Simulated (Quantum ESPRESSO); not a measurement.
# CaSe: infrared lines

CaSe in the cubic space group Fm3̄m, with a = 5.792 Å. The modes were computed with LDA in Quantum ESPRESSO, at the computed lattice constants. Each line is drawn with a width of 8 cm⁻¹, chosen for the plot; the lines are those of transverse modes, and the longitudinal ones of polar modes lie higher.

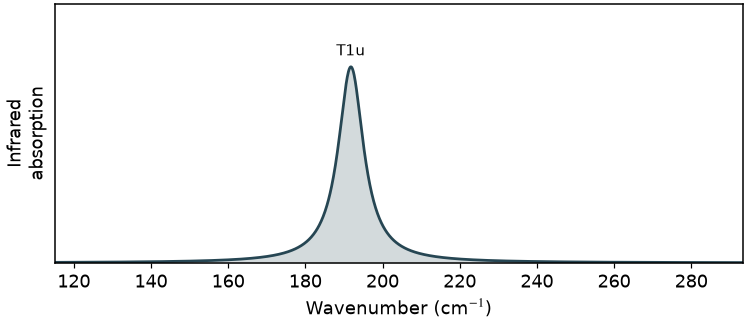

With two atoms in the primitive cell there are 3 optical modes. The two transverse ones lie at 191.8 cm⁻¹; the longitudinal one is lifted by its electric field.

Wall times in the study that this comes from, which may hold more runs than are used here (LDA, CaSe, 2 atoms, k-mesh 8×8×8, cutoff 40 Ry), on shared hosts:

| program | run | hardware | wall time |
| --- | --- | --- | --- |
| Quantum ESPRESSO's pw.x | SCF | 4 MPI ranks of Intel Xeon at 2.70GHz | 5.2 s |
| Quantum ESPRESSO's ph.x | phonons by linear response | 4 MPI ranks of Intel Xeon at 2.70GHz | 50 s |
| Quantum ESPRESSO's dynmat.x | zone-centre modes, IR and Raman | 1 thread of Intel Xeon at 2.70GHz | 0.67 s |

Each time is that of one step. Some steps read the files of earlier runs, which need not all be listed here.

[This study's Quantum ESPRESSO runs used version 7.5.]
